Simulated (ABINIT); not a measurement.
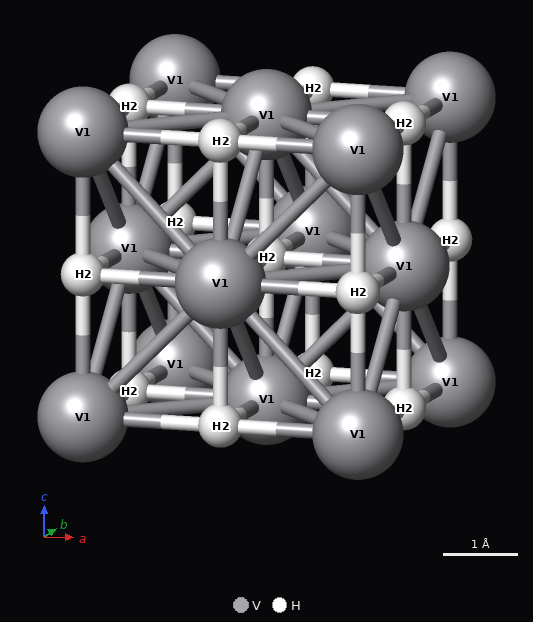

*The structure as given in the input (ball-and-stick view of the cell 4 times as large as that of the calculation, set on its symmetry axes, seen slightly off an axis; atoms are numbered from 1 in the order of the input). An atom can appear more than once, as a periodic image.*

Near neighbours in the periodic cell (some may lie outside the picture): V has 6 H at 1.96 Å and 12 V at 2.78 Å; H has 6 V at 1.96 Å.

Hubbard response calculation of VH (part 1 of 4)

The run: hubbard response calculation of VH (Fm-3m, 2 atoms in the cell). Method and program: Kohn-Sham DFT of a periodic cell, LDA-PZ, DFT+U, JTH PAW LDA v2.0, spin-polarised (ABINIT 10.8.3).

The structure derives from a Materials Project entry.

Input file
```
ndtset 3

pp_dirpath "./"
pseudos "V.LDA_PW-JTH.xml, H.LDA_PW-JTH.xml"

acell 5.2480849303 5.2480849303 5.2480849303
rprim
     0.0000000000     0.7071067812     0.7071067812
     0.7071067812     0.0000000000     0.7071067812
     0.7071067812     0.7071067812     0.0000000000
ntypat 2
znucl 23 1
natom 2
typat 1 2
xred
            0.0            0.0            0.0
            1/2            1/2            1/2

ecut 19.0
pawecutdg 38.0

kptopt 2
ngkpt 6 6 6
nshiftk 1
shiftk 0.0 0.0 0.0

ixc -1009

nband 12
occopt 3
tsmear 0.00183747

nsppol 2
spinat
     0.0000000000     0.0000000000     2.0000000000
     0.0000000000     0.0000000000     0.0000000000
nsym 1

usepawu 1
lpawu 2 -1
upawu 4.0 0.0 eV
jpawu 0.0 0.0 eV
dmatpuopt 3

nstep 120
tolvrs 1.0e-9

prteig 0
prtebands 0
prtden 0
prtwf 0

irdwfk 1
macro_uj 4
pawujat 1
pawujv1 -0.1 eV
pawujv2 0.05 eV
pawujv3 0.1 eV
```

File gs.abi
```
pp_dirpath "./"
pseudos "V.LDA_PW-JTH.xml, H.LDA_PW-JTH.xml"

acell 5.2480849303 5.2480849303 5.2480849303
rprim
     0.0000000000     0.7071067812     0.7071067812
     0.7071067812     0.0000000000     0.7071067812
     0.7071067812     0.7071067812     0.0000000000
ntypat 2
znucl 23 1
natom 2
typat 1 2
xred
            0.0            0.0            0.0
            1/2            1/2            1/2

ecut 19.0
pawecutdg 38.0

kptopt 2
ngkpt 6 6 6
nshiftk 1
shiftk 0.0 0.0 0.0

ixc -1009

nband 12
occopt 3
tsmear 0.00183747

nsppol 2
spinat
     0.0000000000     0.0000000000     2.0000000000
     0.0000000000     0.0000000000     0.0000000000
nsym 1

usepawu 1
lpawu 2 -1
upawu 4.0 0.0 eV
jpawu 0.0 0.0 eV
dmatpuopt 3

nstep 120
tolvrs 1.0e-9

prteig 0
prtebands 0
prtden 0
```

Hardware: 1 thread of Intel Xeon @ 2.50GHz (Skylake/Cascade Lake), 32 GiB of memory available, shared host.

Run as:
```bash
abinit gs.abi > log 2>&1
ln -s gso_WFK runi_DS1_WFK
ln -s gso_WFK runi_DS2_WFK
ln -s gso_WFK runi_DS3_WFK
abinit run.abi > log 2>&1
lruj runo_DS1_LRUJ.nc runo_DS2_LRUJ.nc runo_DS3_LRUJ.nc > lruj.log 2>&1
```

Log
```
.Version 10.8.3 of ABINIT
 DATASET    1 : space group P1 (#  1); Bravais aP (primitive triclinic)
================================================================================
 Values of the parameters that define the memory need for DATASET  1.
     intxc =       0    ionmov =       0      iscf =      17    lmnmax =      18
     lnmax =       6     mgfft =      24  mpssoang =       3    mqgrid =    3001
     natom =       2  nloc_mem =       2    nspden =       2   nspinor =       1
    nsppol =       2      nsym =       1    n1xccc =       1    ntypat =       2
    occopt =       3   xclevel =       1
       mpw =         419          nfft =       13824          nkpt =         112
 PAW method is used; the additional fine FFT grid is defined by:
   mgfftf=        30    nfftf =     27000
================================================================================
================================================================================

 DATASET    2 : space group P1 (#  1); Bravais aP (primitive triclinic)
================================================================================
 Values of the parameters that define the memory need for DATASET  2.
     intxc =       0    ionmov =       0      iscf =      17    lmnmax =      18
     lnmax =       6     mgfft =      24  mpssoang =       3    mqgrid =    3001
     natom =       2  nloc_mem =       2    nspden =       2   nspinor =       1
    nsppol =       2      nsym =       1    n1xccc =       1    ntypat =       2
    occopt =       3   xclevel =       1
       mpw =         419          nfft =       13824          nkpt =         112
 PAW method is used; the additional fine FFT grid is defined by:
   mgfftf=        30    nfftf =     27000
================================================================================
================================================================================

 DATASET    3 : space group P1 (#  1); Bravais aP (primitive triclinic)
================================================================================
 Values of the parameters that define the memory need for DATASET  3.
     intxc =       0    ionmov =       0      iscf =      17    lmnmax =      18
     lnmax =       6     mgfft =      24  mpssoang =       3    mqgrid =    3001
     natom =       2  nloc_mem =       2    nspden =       2   nspinor =       1
    nsppol =       2      nsym =       1    n1xccc =       1    ntypat =       2
    occopt =       3   xclevel =       1
       mpw =         419          nfft =       13824          nkpt =         112
 PAW method is used; the additional fine FFT grid is defined by:
   mgfftf=        30    nfftf =     27000
================================================================================
================================================================================

--------------------------------------------------------------------------------
------------- Echo of variables that govern the present computation ------------
--------------------------------------------------------------------------------
 -outvars: echo values of preprocessed input variables --------
            acell      5.2480849303E+00  5.2480849303E+00  5.2480849303E+00 Bohr
              amu      5.09415000E+01  1.00794000E+00
         atvshift1      -0.00367   -0.00367   -0.00367   -0.00367   -0.00367
                         0.00367    0.00367    0.00367    0.00367    0.00367
                         0.00000    0.00000    0.00000    0.00000    0.00000
                         0.00000    0.00000    0.00000    0.00000    0.00000
         atvshift2       0.00184    0.00184    0.00184    0.00184    0.00184
                        -0.00184   -0.00184   -0.00184   -0.00184   -0.00184
                         0.00000    0.00000    0.00000    0.00000    0.00000
                         0.00000    0.00000    0.00000    0.00000    0.00000
         atvshift3       0.00367    0.00367    0.00367    0.00367    0.00367
                        -0.00367   -0.00367   -0.00367   -0.00367   -0.00367
                         0.00000    0.00000    0.00000    0.00000    0.00000
                         0.00000    0.00000    0.00000    0.00000    0.00000
           diemix      4.50000000E-01
        dmatpuopt           3
             ecut      1.90000000E+01 Hartree
           irdwfk           1
                       outvar_i_n : Printing only first  50 k-points.
              ixc       -1009
           jdtset        1    2    3
                       outvar_i_n : Printing only first  50 k-points.
           kptopt           2
         kptrlatt        6    0    0      0    6    0      0    0    6
          kptrlen      3.14885096E+01
            lpawu           2      -1
         macro_uj        4
            natom           2
            nband          12
        natvshift        5
           ndtset           3
            ngfft          24      24      24
          ngfftdg          30      30      30
             nkpt         112
           nspden           2
           nsppol           2
            nstep         120
             nsym           1
           ntypat           2
                       prtocc : prtvol=0, do not print more k-points.
                       1.000000  1.000000  1.000000  1.000000  1.000000  1.000000
                       1.000000  0.000000  0.000000  0.000000  0.000000  0.000000
                       1.000000  1.000000  1.000000  1.000000  1.000000  1.000000
                       1.000000  0.000000  0.000000  0.000000  0.000000  0.000000
                       1.000000  1.000000  1.000000  1.000000  1.000000  1.000000
                       1.000000  0.000000  0.000000  0.000000  0.000000  0.000000
                       1.000000  1.000000  1.000000  1.000000  1.000000  1.000000
                       1.000000  0.000000  0.000000  0.000000  0.000000  0.000000
                       1.000000  1.000000  1.000000  1.000000  1.000000  1.000000
                       1.000000  0.000000  0.000000  0.000000  0.000000  0.000000
                       1.000000  1.000000  1.000000  1.000000  1.000000  1.000000
                       1.000000  0.000000  0.000000  0.000000  0.000000  0.000000
                       1.000000  1.000000  1.000000  1.000000  1.000000  1.000000
                       1.000000  0.000000  0.000000  0.000000  0.000000  0.000000
                       1.000000  1.000000  1.000000  1.000000  1.000000  1.000000
                       1.000000  0.000000  0.000000  0.000000  0.000000  0.000000
                       1.000000  1.000000  1.000000  1.000000  1.000000  1.000000
                       1.000000  0.000000  0.000000  0.000000  0.000000  0.000000
                       1.000000  1.000000  1.000000  1.000000  1.000000  1.000000
                       1.000000  0.000000  0.000000  0.000000  0.000000  0.000000
                       1.000000  1.000000  1.000000  1.000000  1.000000  1.000000
                       1.000000  0.000000  0.000000  0.000000  0.000000  0.000000
                       1.000000  1.000000  1.000000  1.000000  1.000000  1.000000
                       1.000000  0.000000  0.000000  0.000000  0.000000  0.000000
                       1.000000  1.000000  1.000000  1.000000  1.000000  1.000000
                       1.000000  0.000000  0.000000  0.000000  0.000000  0.000000
                       1.000000  1.000000  1.000000  1.000000  1.000000  1.000000
                       1.000000  0.000000  0.000000  0.000000  0.000000  0.000000
                       1.000000  1.000000  1.000000  1.000000  1.000000  1.000000
                       1.000000  0.000000  0.000000  0.000000  0.000000  0.000000
                       1.000000  1.000000  1.000000  1.000000  1.000000  1.000000
                       1.000000  0.000000  0.000000  0.000000  0.000000  0.000000
                       1.000000  1.000000  1.000000  1.000000  1.000000  1.000000
                       1.000000  0.000000  0.000000  0.000000  0.000000  0.000000
                       1.000000  1.000000  1.000000  1.000000  1.000000  1.000000
                       1.000000  0.000000  0.000000  0.000000  0.000000  0.000000
                       1.000000  1.000000  1.000000  1.000000  1.000000  1.000000
                       1.000000  0.000000  0.000000  0.000000  0.000000  0.000000
                       1.000000  1.000000  1.000000  1.000000  1.000000  1.000000
                       1.000000  0.000000  0.000000  0.000000  0.000000  0.000000
                       1.000000  1.000000  1.000000  1.000000  1.000000  1.000000
                       1.000000  0.000000  0.000000  0.000000  0.000000  0.000000
                       1.000000  1.000000  1.000000  1.000000  1.000000  1.000000
                       1.000000  0.000000  0.000000  0.000000  0.000000  0.000000
                       1.000000  1.000000  1.000000  1.000000  1.000000  1.000000
                       1.000000  0.000000  0.000000  0.000000  0.000000  0.000000
                       1.000000  1.000000  1.000000  1.000000  1.000000  1.000000
                       1.000000  0.000000  0.000000  0.000000  0.000000  0.000000
                       1.000000  1.000000  1.000000  1.000000  1.000000  1.000000
                       1.000000  0.000000  0.000000  0.000000  0.000000  0.000000
                       1.000000  1.000000  1.000000  1.000000  1.000000  1.000000
                       1.000000  0.000000  0.000000  0.000000  0.000000  0.000000
                       1.000000  1.000000  1.000000  1.000000  1.000000  1.000000
                       1.000000  0.000000  0.000000  0.000000  0.000000  0.000000
                       1.000000  1.000000  1.000000  1.000000  1.000000  1.000000
                       1.000000  0.000000  0.000000  0.000000  0.000000  0.000000
                       1.000000  1.000000  1.000000  1.000000  1.000000  1.000000
                       1.000000  0.000000  0.000000  0.000000  0.000000  0.000000
                       1.000000  1.000000  1.000000  1.000000  1.000000  1.000000
                       1.000000  0.000000  0.000000  0.000000  0.000000  0.000000
                       1.000000  1.000000  1.000000  1.000000  1.000000  1.000000
                       1.000000  0.000000  0.000000  0.000000  0.000000  0.000000
                       1.000000  1.000000  1.000000  1.000000  1.000000  1.000000
                       1.000000  0.000000  0.000000  0.000000  0.000000  0.000000
                       1.000000  1.000000  1.000000  1.000000  1.000000  1.000000
                       1.000000  0.000000  0.000000  0.000000  0.000000  0.000000
                       1.000000  1.000000  1.000000  1.000000  1.000000  1.000000
                       1.000000  0.000000  0.000000  0.000000  0.000000  0.000000
                       1.000000  1.000000  1.000000  1.000000  1.000000  1.000000
                       1.000000  0.000000  0.000000  0.000000  0.000000  0.000000
                       1.000000  1.000000  1.000000  1.000000  1.000000  1.000000
                       1.000000  0.000000  0.000000  0.000000  0.000000  0.000000
                       1.000000  1.000000  1.000000  1.000000  1.000000  1.000000
                       1.000000  0.000000  0.000000  0.000000  0.000000  0.000000
                       1.000000  1.000000  1.000000  1.000000  1.000000  1.000000
                       1.000000  0.000000  0.000000  0.000000  0.000000  0.000000
                       1.000000  1.000000  1.000000  1.000000  1.000000  1.000000
                       1.000000  0.000000  0.000000  0.000000  0.000000  0.000000
                       1.000000  1.000000  1.000000  1.000000  1.000000  1.000000
                       1.000000  0.000000  0.000000  0.000000  0.000000  0.000000
                       1.000000  1.000000  1.000000  1.000000  1.000000  1.000000
                       1.000000  0.000000  0.000000  0.000000  0.000000  0.000000
                       1.000000  1.000000  1.000000  1.000000  1.000000  1.000000
                       1.000000  0.000000  0.000000  0.000000  0.000000  0.000000
                       1.000000  1.000000  1.000000  1.000000  1.000000  1.000000
                       1.000000  0.000000  0.000000  0.000000  0.000000  0.000000
                       1.000000  1.000000  1.000000  1.000000  1.000000  1.000000
                       1.000000  0.000000  0.000000  0.000000  0.000000  0.000000
                       1.000000  1.000000  1.000000  1.000000  1.000000  1.000000
                       1.000000  0.000000  0.000000  0.000000  0.000000  0.000000
                       1.000000  1.000000  1.000000  1.000000  1.000000  1.000000
                       1.000000  0.000000  0.000000  0.000000  0.000000  0.000000
                       1.000000  1.000000  1.000000  1.000000  1.000000  1.000000
                       1.000000  0.000000  0.000000  0.000000  0.000000  0.000000
                       1.000000  1.000000  1.000000  1.000000  1.000000  1.000000
                       1.000000  0.000000  0.000000  0.000000  0.000000  0.000000
                       1.000000  1.000000  1.000000  1.000000  1.000000  1.000000
                       1.000000  0.000000  0.000000  0.000000  0.000000  0.000000
                       1.000000  1.000000  1.000000  1.000000  1.000000  1.000000
                       1.000000  0.000000  0.000000  0.000000  0.000000  0.000000
                       prtocc : prtvol=0, do not print more k-points.
           occopt           3
        pawecutdg      3.80000000E+01 Hartree
           pawujv1    -3.6749322176E-03 Hartree
           pawujv2     1.8374661088E-03 Hartree
           pawujv3     3.6749322176E-03 Hartree
           prtden           0
        prtebands           0
           prteig           0
            prtwf           0
            rprim      0.0000000000E+00  7.0710678120E-01  7.0710678120E-01
                       7.0710678120E-01  0.0000000000E+00  7.0710678120E-01
                       7.0710678120E-01  7.0710678120E-01  0.0000000000E+00
          spgroup           1
           spinat      0.0000000000E+00  0.0000000000E+00  2.0000000000E+00
                       0.0000000000E+00  0.0000000000E+00  0.0000000000E+00
           tolvrs      1.00000000E-09
           tsmear      1.83747000E-03 Hartree
            typat      1  2
            upawu      1.46997289E-01  0.00000000E+00 Hartree
          usepawu           1
           useylm           1
                       outvars : Printing only first  50 k-points.
           xangst      0.0000000000E+00  0.0000000000E+00  0.0000000000E+00
                       1.9637535787E+00  1.9637535787E+00  1.9637535787E+00
            xcart      0.0000000000E+00  0.0000000000E+00  0.0000000000E+00
                       3.7109564425E+00  3.7109564425E+00  3.7109564425E+00
             xred      0.0000000000E+00  0.0000000000E+00  0.0000000000E+00
                       5.0000000000E-01  5.0000000000E-01  5.0000000000E-01
            znucl       23.00000    1.00000

================================================================================

 chkinp: Checking input parameters for consistency, jdtset=   1.

 chkinp: Checking input parameters for consistency, jdtset=   2.

 chkinp: Checking input parameters for consistency, jdtset=   3.

================================================================================
== DATASET  1 ==================================================================

--- !DatasetInfo
iteration_state: {dtset: 1, }
dimensions: {natom: 2, nkpt: 112, mband: 12, nsppol: 2, nspinor: 1, nspden: 2, mpw: 419, }
cutoff_energies: {ecut:  19.0, pawecutdg:  38.0, }
electrons: {nelect:   1.40000000E+01, charge:   0.00000000E+00, occopt:   3.00000000E+00, tsmear:   1.83747000E-03, }
meta: {optdriver: 0, ionmov: 0, optcell: 0, iscf: 17, paral_kgb: 0, }
...

 Real(R)+Recip(G) space primitive vectors, cartesian coordinates (Bohr,Bohr^-1):
 R(1)=  0.0000000  3.7109564  3.7109564  G(1)= -0.1347362  0.1347362  0.1347362
 R(2)=  3.7109564  0.0000000  3.7109564  G(2)=  0.1347362 -0.1347362  0.1347362
 R(3)=  3.7109564  3.7109564  0.0000000  G(3)=  0.1347362  0.1347362 -0.1347362
 Unit cell volume ucvol=  1.0220863E+02 bohr^3
 Angles (23,13,12)=  6.00000000E+01  6.00000000E+01  6.00000000E+01 degrees

 Coarse grid specifications (used for wave-functions):

 getcut: wavevector=  0.0000  0.0000  0.0000  ngfft=  24  24  24
         ecut(hartree)=     19.000   => boxcut(ratio)=   2.33060

 getcut : COMMENT -
  Note that boxcut > 2.2 ; recall that boxcut=Gcut(box)/Gcut(sphere) = 2
  is sufficient for exact treatment of convolution.
  Such a large boxcut is a waste : you could raise ecut
  e.g. ecut=   25.800643 Hartrees makes boxcut=2

 Fine grid specifications (used for densities):

 getcut: wavevector=  0.0000  0.0000  0.0000  ngfft=  30  30  30
         ecut(hartree)=     38.000   => boxcut(ratio)=   2.06227
```

The ABINIT run behind this (2 atoms in its input) needed 8.2 min on one thread of Intel Xeon Platinum 8259CL (Skylake/Cascade Lake). The machine was shared with other jobs.
